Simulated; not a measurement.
Geometry relaxation of Ti₄NO₈ (part 2 of 2)

The same run, continued: Ti₄NO₈ (slab, 26 atoms in the cell); DFT PBEsol, scalar-relativistic, plane waves, PAW, no spin polarisation; cutoff 420 eV, 2×2×1 k-mesh, Fermi–Dirac smearing of 0.02 eV. The structure derives from an entry of the Crystallography Open Database. The input holds or restrains some coordinates. It belongs to a series of runs on one base structure; here: end point B relaxed.

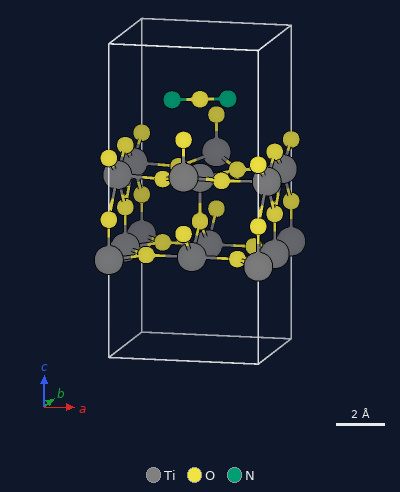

**Figure 1.** The geometry at step 11 of the log (ball-and-stick view of the cell of the calculation, with the vacuum cut short, seen slightly off an axis).

```
Free energy (F): -29537.438450 eV
Harris-Foulkes:  -29537.438450 eV  (|F-HF|=3.73e-8)
Internal energy: -29537.413511 eV  (E = F + TS)
E sigma→0 (E₀):  -29537.425981 eV
Entropy (-TS):   -0.024939 eV (-0.959 meV/atom)
Fermi energy:    0.572824 eV
--- Per-component energies (eV) ---
  E_band       = -3467.389705
  E_kinetic    = 5210.207153
  E_local      = -114244.659498  (includes V_loc(G=0)·N_el)
  E_nonlocal   = 913.985071
  E_hartree    = 54602.774676
  E_xc         = -2047.050445
  E_vxc        = -2604.249487  (∫ρ·V_xc dr)
  E_paw        = -10845.652091  (= ΣΔE_a)
  E_vpaw       = -1948.227315  (= ΣTr[D̂ρ^β])
  E_aug_tail   = 0.040373  (compensation charges beyond the density's cutoff)
  E_ewald      = 36871.205371
  E_core_change = 1.735879  (= ΣΔE_core)
  E_smearing   = -0.024939  (= −TS)
[...]
  E_closure    = 0.000000  (closes the sum)
  Σ components = -29537.438450   (vs F -29537.438450, Δ=0.00e0)
--- Forces (eV/Å), atoms counted from 1 ---
  atom   1  Ti     0.00000000     0.00000000     3.96992787
  atom   2  Ti    -0.00000737    -0.53554050     3.83994968
  atom   3  O      0.00000000    -0.00000000     0.00413166
  atom   4  O      1.35548342     0.05738380    -2.35592410
  atom   5  O      0.00000000    -0.00000000    -3.50147333
  atom   6  O     -1.35557502     0.05743073    -2.35583210
  atom   7  Ti     0.00000000    -0.00000000    -0.00378751
  atom   8  Ti     0.00787660    -0.01642171    -0.00268396
  atom   9  O      0.00000000    -0.00000000     0.00293776
  atom  10  O      0.00504444    -0.00336864     0.00223914
  atom  11  O     -0.00000000     0.00000000     0.00045448
  atom  12  O     -0.01172021    -0.00669267     0.00029528
  atom  13  Ti    -0.00000000     0.00000000     3.90868080
  atom  14  Ti     0.00000737     0.53554050     3.83994968
  atom  15  O     -0.00000000     0.00000000     0.01907690
  atom  16  O      1.35557502    -0.05743073    -2.35583210
  atom  17  O     -0.00000000     0.00000000    -2.66534070
  atom  18  O     -1.35548342    -0.05738380    -2.35592410
  atom  19  Ti    -0.00000000     0.00000000     0.00336624
  atom  20  Ti    -0.00787660     0.01642171    -0.00268396
  atom  21  O      0.00000000    -0.00000000     0.01779364
  atom  22  O      0.01172021     0.00669267     0.00029528
  atom  23  O     -0.00000000     0.00000000     0.00523193
  atom  24  O     -0.00504444     0.00336864     0.00223914
  atom  25  N     -0.00284454    -0.00061572    -0.00842857
  atom  26  N      0.00284454     0.00061572    -0.00842857
  max |Σ_I F_I| component: 2.30e-4 eV/Å
--- Relaxed structure (20 steps of the walk, 19 accepted, 0 SCFs on fresh bases) ---
  F+E_penalty+E_count = -29537.43845028 eV   max|allowed force component| = 1.908e-2 eV/Å
  atoms:
    - { symbol: Ti, position: [-1.8147879418270397e-17, 0.0, 0.05479161] }
    - { symbol: Ti, position: [0.5, 0.25000000000000006, 0.05479161] }
    - { symbol: O, position: [-1.8147879418270397e-17, 1.9918722517794803e-33, 0.15019067705741498] }
    - { symbol: O, position: [0.194699975, 0.25000000000000006, 0.05479161] }
    - { symbol: O, position: [0.5, 0.0, 0.12435197999999999] }
    - { symbol: O, position: [0.805300025, 0.25000000000000006, 0.05479161] }
    - { symbol: Ti, position: [0.5, 4.190219066243419e-33, 0.25935663925578434] }
    - { symbol: Ti, position: [-0.00013852969806457603, 0.2516651484390422, 0.2407572622955993] }
    - { symbol: O, position: [0.5, 8.882454716268659e-33, 0.34812119608220704] }
    - { symbol: O, position: [0.695905128653105, 0.26285108549906394, 0.23677656536458008] }
    - { symbol: O, position: [1.0, 4.5262462957102825e-33, 0.2955056226563172] }
    - { symbol: O, position: [0.3041943189859348, 0.26297698067310743, 0.2368388433139304] }
    - { symbol: Ti, position: [-1.8147879418270397e-17, 0.5000000000000001, 0.05479161] }
    - { symbol: Ti, position: [0.5, 0.75, 0.05479161] }
    - { symbol: O, position: [-1.81478794182704e-17, 0.5000000000000001, 0.1501398143641677] }
    - { symbol: O, position: [0.194699975, 0.75, 0.05479161] }
    - { symbol: O, position: [0.5, 0.5000000000000001, 0.12435197999999999] }
    - { symbol: O, position: [0.805300025, 0.75, 0.05479161] }
    - { symbol: Ti, position: [0.5, 0.5000000000000001, 0.22711596384447538] }
    - { symbol: Ti, position: [0.00013852969806453985, 0.748334851560958, 0.2407572622955993] }
    - { symbol: O, position: [0.5, 0.5000000000000001, 0.4676319399502091] }
    - { symbol: O, position: [0.6958056810140651, 0.737023019326893, 0.2368388433139304] }
    - { symbol: O, position: [1.0, 0.5000000000000001, 0.2968137506562141] }
    - { symbol: O, position: [0.304094871346895, 0.7371489145009363, 0.23677656536458008] }
    - { symbol: N, position: [0.31798319697902533, 0.5028420394994021, 0.46764946267063395] }
    - { symbol: N, position: [0.6820168030209749, 0.4971579605005981, 0.46764946267063395] }
```

### Trajectory as extended XYZ (Å, eV, eV/Å), 9 of the 20 frames kept, from step=1 to step=20
```
26
Lattice="6.5205 0.0000 0.0000 0.0000 5.9464 0.0000 0.0000 0.0000 18.2510" Properties=species:S:1:pos:R:3:forces:R:3 step=1 energy=-29530.20228
Ti    0.0000    0.0000    1.0000    0.0000   0.0000   4.1699
Ti    3.2603    1.4866    1.0000   -0.1293  -0.0043   2.6496
O     0.0000    0.0000    2.9907    0.0000   0.0000  -3.6078
O     1.2695    1.4866    1.0000    0.6874   0.0429  -1.6261
O     3.2603    0.0000    2.2695    0.0000   0.0000  -2.3523
O     5.2510    1.4866    1.0000   -0.5849   0.0096  -1.6539
Ti    3.2603    0.0000    4.2603    0.0000   0.0000   3.6549
Ti    0.0000    1.4866    4.2603   -0.8005  -0.7110   3.9400
O     3.2603    0.0000    6.2510    0.0000   0.0000  -2.3033
O     4.5298    1.4866    4.2603   -0.4346   0.7556  -0.4619
O     6.5205    0.0000    5.5298    0.0000   0.0000  -2.7318
O     1.9907    1.4866    4.2603   -0.6227  -0.9588  -2.2189
Ti    0.0000    2.9732    1.0000    0.0000   0.0000   4.2386
Ti    3.2603    4.4598    1.0000    0.1293   0.0043   2.6496
O     0.0000    2.9732    2.9907    0.0000   0.0000  -3.6026
O     1.2695    4.4598    1.0000    0.5849  -0.0096  -1.6539
O     3.2603    2.9732    2.2695    0.0000   0.0000  -1.4184
O     5.2510    4.4598    1.0000   -0.6874  -0.0429  -1.6261
Ti    3.2603    2.9732    4.2603    0.0000   0.0000  -0.3958
Ti    0.0000    4.4598    4.2603    0.8005   0.7110   3.9400
O     3.2603    2.9732    6.2510    0.0000   0.0000   2.6734
O     4.5298    4.4598    4.2603    0.6227   0.9588  -2.2189
O     6.5205    2.9732    5.5298    0.0000   0.0000  -1.9825
O     1.9907    4.4598    4.2603    0.4346  -0.7556  -0.4619
N     2.1735    1.9821    6.1210    3.4522   2.1035   1.2002
N     4.3470    3.9643    6.1210   -3.4522  -2.1035   1.2002
26
Lattice="6.5205 0.0000 0.0000 0.0000 5.9464 0.0000 0.0000 0.0000 18.2510" Properties=species:S:1:pos:R:3:forces:R:3 step=3 energy=-29535.17212
Ti    0.0000    0.0000    1.0000    0.0000   0.0000   3.6758
Ti    3.2603    1.4866    1.0000   -0.0212  -0.1578   3.1355
O     0.0000    0.0000    2.7759    0.0000   0.0000  -0.6888
O     1.2695    1.4866    1.0000    1.0020   0.0045  -2.1834
O     3.2603    0.0000    2.2695    0.0000   0.0000  -2.9936
O     5.2510    1.4866    1.0000   -0.9950   0.0110  -2.1598
Ti    3.2603    0.0000    4.3390    0.0000   0.0000   1.5749
Ti   -0.0316    1.4897    4.2837    0.3808  -0.2057   0.2669
O     3.2603    0.0000    6.1406    0.0000   0.0000  -1.2832
O     4.5058    1.5433    4.1994    0.2204   0.2648   0.1278
O     6.5205    0.0000    5.3290    0.0000   0.0000  -0.1919
O     1.9495    1.4670    4.0763   -0.2133   0.0843  -0.3548
Ti    0.0000    2.9732    1.0000    0.0000   0.0000   3.6557
Ti    3.2603    4.4598    1.0000    0.0212   0.1578   3.1355
O     0.0000    2.9732    2.7738    0.0000   0.0000  -0.6562
O     1.2695    4.4598    1.0000    0.9950  -0.0110  -2.1598
O     3.2603    2.9732    2.2695    0.0000   0.0000  -1.5975
O     5.2510    4.4598    1.0000   -1.0020  -0.0045  -2.1834
Ti    3.2603    2.9732    4.2723    0.0000   0.0000  -1.2569
Ti    0.0316    4.4567    4.2837   -0.3808   0.2057   0.2669
O     3.2603    2.9732    6.4939    0.0000   0.0000   0.6525
O     4.5710    4.4794    4.0763    0.2133  -0.0843  -0.3548
O     6.5205    2.9732    5.3340    0.0000   0.0000  -0.0530
O     2.0147    4.4031    4.1994   -0.2204  -0.2648   0.1278
N     2.5139    1.9656    6.2173    0.2807   0.9873   0.7479
N     4.0066    3.9808    6.2173   -0.2807  -0.9873   0.7479
26
Lattice="6.5205 0.0000 0.0000 0.0000 5.9464 0.0000 0.0000 0.0000 18.2510" Properties=species:S:1:pos:R:3:forces:R:3 step=6 energy=-29536.45293
Ti    0.0000    0.0000    1.0000    0.0000   0.0000   3.7786
Ti    3.2603    1.4866    1.0000   -0.0347  -0.0417   3.9570
O     0.0000    0.0000    2.7441    0.0000   0.0000  -0.2792
O     1.2695    1.4866    1.0000    1.2818  -0.0068  -2.3561
O     3.2603    0.0000    2.2695    0.0000   0.0000  -3.7743
O     5.2510    1.4866    1.0000   -1.2736  -0.0101  -2.3354
Ti    3.2603    0.0000    4.5058    0.0000   0.0000   0.1982
Ti    0.0371    1.4918    4.3245   -0.1449   0.0214   0.2481
O     3.2603    0.0000    6.1393    0.0000   0.0000   0.0153
O     4.5300    1.5981    4.2642    0.0772  -0.2475   0.0232
O     6.5205    0.0000    5.3527    0.0000   0.0000  -0.1928
O     1.9530    1.5270    4.0789    0.1473  -0.0251   0.2746
Ti    0.0000    2.9732    1.0000    0.0000   0.0000   3.7350
Ti    3.2603    4.4598    1.0000    0.0347   0.0417   3.9570
O     0.0000    2.9732    2.7385    0.0000   0.0000  -0.2888
O     1.2695    4.4598    1.0000    1.2736   0.0101  -2.3354
O     3.2603    2.9732    2.2695    0.0000   0.0000  -2.6749
O     5.2510    4.4598    1.0000   -1.2818   0.0068  -2.3561
Ti    3.2603    2.9732    4.2107    0.0000   0.0000  -0.7332
Ti   -0.0371    4.4546    4.3245    0.1449  -0.0214   0.2481
O     3.2603    2.9732    6.8781    0.0000   0.0000  -1.5702
O     4.5676    4.4194    4.0789   -0.1473   0.0251   0.2746
O     6.5205    2.9732    5.3643    0.0000   0.0000  -0.2545
O     1.9905    4.3483    4.2642   -0.0772   0.2475   0.0232
N     2.2961    2.2942    6.6412   -0.5131  -0.0692   1.2152
N     4.2244    3.6522    6.6412    0.5131   0.0692   1.2152
26
Lattice="6.5205 0.0000 0.0000 0.0000 5.9464 0.0000 0.0000 0.0000 18.2510" Properties=species:S:1:pos:R:3:forces:R:3 step=8 energy=-29537.05759
Ti    0.0000    0.0000    1.0000    0.0000   0.0000   3.8585
Ti    3.2603    1.4866    1.0000   -0.0125  -0.5402   3.7524
O     0.0000    0.0000    2.7417    0.0000   0.0000  -0.2050
O     1.2695    1.4866    1.0000    1.3658   0.0277  -2.3541
O     3.2603    0.0000    2.2695    0.0000   0.0000  -3.6223
O     5.2510    1.4866    1.0000   -1.3599   0.0258  -2.3508
Ti    3.2603    0.0000    4.6117    0.0000   0.0000   0.0846
Ti    0.0355    1.4890    4.3497   -0.2815   0.0717   0.2103
O     3.2603    0.0000    6.2362    0.0000   0.0000   0.0423
O     4.5286    1.5715    4.2809    0.0919   0.0195  -0.0336
O     6.5205    0.0000    5.3690    0.0000   0.0000  -0.0927
O     1.9677    1.5454    4.1829    0.0696  -0.0462   0.1344
Ti    0.0000    2.9732    1.0000    0.0000   0.0000   3.7435
Ti    3.2603    4.4598    1.0000    0.0125   0.5402   3.7524
O     0.0000    2.9732    2.7329    0.0000   0.0000  -0.1572
O     1.2695    4.4598    1.0000    1.3599  -0.0258  -2.3508
O     3.2603    2.9732    2.2695    0.0000   0.0000  -3.4058
O     5.2510    4.4598    1.0000   -1.3658  -0.0277  -2.3541
Ti    3.2603    2.9732    4.1054    0.0000   0.0000   0.4965
Ti   -0.0355    4.4574    4.3497    0.2815  -0.0717   0.2103
O     3.2603    2.9732    7.0651    0.0000   0.0000  -0.4065
O     4.5528    4.4010    4.1829   -0.0696   0.0462   0.1344
O     6.5205    2.9732    5.3672    0.0000   0.0000  -0.1105
O     1.9919    4.3749    4.2809   -0.0919  -0.0195  -0.0336
N     2.1960    2.4438    6.9818   -0.1085   0.0890   0.5314
N     4.3245    3.5026    6.9818    0.1085  -0.0890   0.5314
26
Lattice="6.5205 0.0000 0.0000 0.0000 5.9464 0.0000 0.0000 0.0000 18.2510" Properties=species:S:1:pos:R:3:forces:R:3 step=11 energy=-29537.36016
Ti    0.0000    0.0000    1.0000    0.0000   0.0000   3.9672
Ti    3.2603    1.4866    1.0000   -0.0035  -0.5159   3.8241
O     0.0000    0.0000    2.7405    0.0000   0.0000   0.0464
O     1.2695    1.4866    1.0000    1.3714   0.0419  -2.3611
O     3.2603    0.0000    2.2695    0.0000   0.0000  -3.4845
O     5.2510    1.4866    1.0000   -1.3695   0.0412  -2.3603
Ti    3.2603    0.0000    4.7082    0.0000   0.0000   0.1073
Ti    0.0106    1.4935    4.3986   -0.0713   0.0264  -0.0882
O     3.2603    0.0000    6.3311    0.0000   0.0000  -0.0529
O     4.5359    1.5685    4.3305   -0.0026   0.0047  -0.0370
O     6.5205    0.0000    5.4009    0.0000   0.0000   0.0152
O     1.9781    1.5562    4.2985    0.0522   0.0285   0.0234
Ti    0.0000    2.9732    1.0000    0.0000   0.0000   3.8831
Ti    3.2603    4.4598    1.0000    0.0035   0.5159   3.8241
O     0.0000    2.9732    2.7363    0.0000   0.0000   0.0705
O     1.2695    4.4598    1.0000    1.3695  -0.0412  -2.3603
O     3.2603    2.9732    2.2695    0.0000   0.0000  -2.6455
O     5.2510    4.4598    1.0000   -1.3714  -0.0419  -2.3611
Ti    3.2603    2.9732    4.1462    0.0000   0.0000  -0.1229
Ti   -0.0106    4.4529    4.3986    0.0713  -0.0264  -0.0882
O     3.2603    2.9732    7.5410    0.0000   0.0000   0.1865
O     4.5424    4.3902    4.2985   -0.0522  -0.0285   0.0234
O     6.5205    2.9732    5.4124    0.0000   0.0000   0.0167
O     1.9846    4.3779    4.3305    0.0026  -0.0047  -0.0370
N     2.1356    2.5886    7.5386   -0.0008   0.0611   0.0070
N     4.3849    3.3578    7.5386    0.0008  -0.0611   0.0070
26
Lattice="6.5205 0.0000 0.0000 0.0000 5.9464 0.0000 0.0000 0.0000 18.2510" Properties=species:S:1:pos:R:3:forces:R:3 step=13 energy=-29537.41860
Ti    0.0000    0.0000    1.0000    0.0000   0.0000   3.9926
Ti    3.2603    1.4866    1.0000   -0.0012  -0.5456   3.8442
O     0.0000    0.0000    2.7426    0.0000   0.0000  -0.0484
O     1.2695    1.4866    1.0000    1.3507   0.0557  -2.3537
O     3.2603    0.0000    2.2695    0.0000   0.0000  -3.5110
O     5.2510    1.4866    1.0000   -1.3500   0.0556  -2.3533
Ti    3.2603    0.0000    4.7416    0.0000   0.0000  -0.0943
Ti    0.0011    1.4955    4.3912   -0.0010  -0.0154   0.0254
O     3.2603    0.0000    6.3605    0.0000   0.0000   0.0832
O     4.5344    1.5629    4.3306    0.0140   0.0123  -0.0235
O     6.5205    0.0000    5.3917    0.0000   0.0000   0.0068
O     1.9830    1.5611    4.3242    0.0133   0.0157  -0.0146
Ti    0.0000    2.9732    1.0000    0.0000   0.0000   3.9261
Ti    3.2603    4.4598    1.0000    0.0012   0.5456   3.8442
O     0.0000    2.9732    2.7410    0.0000   0.0000  -0.0363
O     1.2695    4.4598    1.0000    1.3500  -0.0556  -2.3533
O     3.2603    2.9732    2.2695    0.0000   0.0000  -2.6758
O     5.2510    4.4598    1.0000   -1.3507  -0.0557  -2.3537
Ti    3.2603    2.9732    4.1442    0.0000   0.0000   0.0168
Ti   -0.0011    4.4509    4.3912    0.0010   0.0154   0.0254
O     3.2603    2.9732    7.8979    0.0000   0.0000   0.0008
O     4.5375    4.3853    4.3242   -0.0133  -0.0157  -0.0146
O     6.5205    2.9732    5.4089    0.0000   0.0000   0.0284
O     1.9861    4.3835    4.3306   -0.0140  -0.0123  -0.0235
N     2.0888    2.7605    7.8890    0.2211   0.0610   0.0320
N     4.4317    3.1859    7.8890   -0.2211  -0.0610   0.0320
26
Lattice="6.5205 0.0000 0.0000 0.0000 5.9464 0.0000 0.0000 0.0000 18.2510" Properties=species:S:1:pos:R:3:forces:R:3 step=15 energy=-29537.42359 accepted=F
Ti    0.0000    0.0000    1.0000    0.0000   0.0000   3.8620
Ti    3.2603    1.4866    1.0000   -0.0005  -0.6240   3.7579
O     0.0000    0.0000    2.7350    0.0000   0.0000   0.1027
O     1.2695    1.4866    1.0000    1.4020   0.0564  -2.3665
O     3.2603    0.0000    2.2695    0.0000   0.0000  -3.4752
O     5.2510    1.4866    1.0000   -1.4015   0.0563  -2.3665
Ti    3.2603    0.0000    4.7120    0.0000   0.0000  -0.0640
Ti   -0.0003    1.4938    4.3913    0.0076   0.0470   0.0754
O     3.2603    0.0000    6.3277    0.0000   0.0000   0.2099
O     4.5428    1.5662    4.3186   -0.1358   0.0112  -0.0731
O     6.5205    0.0000    5.3940    0.0000   0.0000  -0.0190
O     1.9751    1.5640    4.3193    0.1676   0.0381  -0.0862
Ti    0.0000    2.9732    1.0000    0.0000   0.0000   3.8085
Ti    3.2603    4.4598    1.0000    0.0005   0.6240   3.7579
O     0.0000    2.9732    2.7329    0.0000   0.0000   0.0901
O     1.2695    4.4598    1.0000    1.4015  -0.0563  -2.3665
O     3.2603    2.9732    2.2695    0.0000   0.0000  -2.9514
O     5.2510    4.4598    1.0000   -1.4020  -0.0564  -2.3665
Ti    3.2603    2.9732    4.1175    0.0000   0.0000   0.5316
Ti    0.0003    4.4526    4.3913   -0.0076  -0.0470   0.0754
O     3.2603    2.9732    8.2284    0.0000   0.0000   0.0503
O     4.5454    4.3824    4.3193   -0.1676  -0.0381  -0.0862
O     6.5205    2.9732    5.4095    0.0000   0.0000   0.0084
O     1.9778    4.3802    4.3186    0.1358  -0.0112  -0.0731
N     2.0775    2.9025    8.2291   -0.1654  -0.0056  -0.0160
N     4.4430    3.0439    8.2291    0.1654   0.0056  -0.0160
26
Lattice="6.5205 0.0000 0.0000 0.0000 5.9464 0.0000 0.0000 0.0000 18.2510" Properties=species:S:1:pos:R:3:forces:R:3 step=18 energy=-29537.43721
Ti    0.0000    0.0000    1.0000    0.0000   0.0000   3.9989
Ti    3.2603    1.4866    1.0000    0.0000  -0.5420   3.8380
O     0.0000    0.0000    2.7421    0.0000   0.0000  -0.0276
O     1.2695    1.4866    1.0000    1.3547   0.0581  -2.3551
O     3.2603    0.0000    2.2695    0.0000   0.0000  -3.5046
O     5.2510    1.4866    1.0000   -1.3548   0.0581  -2.3550
Ti    3.2603    0.0000    4.7333    0.0000   0.0000  -0.0016
Ti   -0.0009    1.4964    4.3948    0.0099  -0.0309   0.0099
O     3.2603    0.0000    6.3537    0.0000   0.0000   0.0042
O     4.5380    1.5631    4.3215   -0.0062  -0.0016   0.0001
O     6.5205    0.0000    5.3954    0.0000   0.0000  -0.0241
O     1.9839    1.5630    4.3218   -0.0086   0.0014  -0.0001
Ti    0.0000    2.9732    1.0000    0.0000   0.0000   3.9407
Ti    3.2603    4.4598    1.0000    0.0000   0.5420   3.8380
O     0.0000    2.9732    2.7413    0.0000   0.0000  -0.0204
O     1.2695    4.4598    1.0000    1.3548  -0.0581  -2.3550
O     3.2603    2.9732    2.2695    0.0000   0.0000  -2.6904
O     5.2510    4.4598    1.0000   -1.3547  -0.0581  -2.3551
Ti    3.2603    2.9732    4.1431    0.0000   0.0000   0.0314
Ti    0.0009    4.4500    4.3948   -0.0099   0.0309   0.0099
O     3.2603    2.9732    8.3195    0.0000   0.0000   0.0090
O     4.5366    4.3834    4.3218    0.0086  -0.0014  -0.0001
O     6.5205    2.9732    5.4168    0.0000   0.0000   0.0072
O     1.9825    4.3833    4.3215    0.0062   0.0016   0.0001
N     2.0727    2.9622    8.3173    0.0381   0.0010   0.0009
N     4.4478    2.9842    8.3173   -0.0381  -0.0010   0.0009
26
Lattice="6.5205 0.0000 0.0000 0.0000 5.9464 0.0000 0.0000 0.0000 18.2510" Properties=species:S:1:pos:R:3:forces:R:3 step=20 energy=-29537.43845
Ti    0.0000    0.0000    1.0000    0.0000   0.0000   3.9699
Ti    3.2603    1.4866    1.0000    0.0000  -0.5355   3.8399
O     0.0000    0.0000    2.7411    0.0000   0.0000   0.0041
O     1.2695    1.4866    1.0000    1.3555   0.0574  -2.3559
O     3.2603    0.0000    2.2695    0.0000   0.0000  -3.5015
O     5.2510    1.4866    1.0000   -1.3556   0.0574  -2.3558
Ti    3.2603    0.0000    4.7335    0.0000   0.0000  -0.0038
Ti   -0.0009    1.4965    4.3941    0.0079  -0.0164  -0.0027
O     3.2603    0.0000    6.3536    0.0000   0.0000   0.0029
O     4.5377    1.5630    4.3214    0.0050  -0.0034   0.0022
O     6.5205    0.0000    5.3933    0.0000   0.0000   0.0005
O     1.9835    1.5638    4.3225   -0.0117  -0.0067   0.0003
Ti    0.0000    2.9732    1.0000    0.0000   0.0000   3.9087
Ti    3.2603    4.4598    1.0000    0.0000   0.5355   3.8399
O     0.0000    2.9732    2.7402    0.0000   0.0000   0.0191
O     1.2695    4.4598    1.0000    1.3556  -0.0574  -2.3558
O     3.2603    2.9732    2.2695    0.0000   0.0000  -2.6653
O     5.2510    4.4598    1.0000   -1.3555  -0.0574  -2.3559
Ti    3.2603    2.9732    4.1451    0.0000   0.0000   0.0034
Ti    0.0009    4.4499    4.3941   -0.0079   0.0164  -0.0027
O     3.2603    2.9732    8.5347    0.0000   0.0000   0.0178
O     4.5370    4.3826    4.3225    0.0117   0.0067   0.0003
O     6.5205    2.9732    5.4171    0.0000   0.0000   0.0052
O     1.9829    4.3834    4.3214   -0.0050   0.0034   0.0022
N     2.0734    2.9901    8.5351   -0.0028  -0.0006  -0.0084
N     4.4471    2.9563    8.5351    0.0028   0.0006  -0.0084
```

### Results in brief

```csv
quantity,value
outcome,converged under the restraints of the input
electrons treated,202
free energy,−29537.4385 eV
Fermi energy,0.573 eV
final volume,707.66 Å³
"largest force (length of the vector) at the end, held atoms and coordinates included",3.970 eV/Å
wall time,4.9 min (CPU time 9.6 min)
peak memory,1.4 GiB
```

The k-point mesh may be coarse for a cell of this size, so the results may not be converged.

Hardware used: 2 threads of Arm Neoverse V1. The host was shared, and the program was a development build.
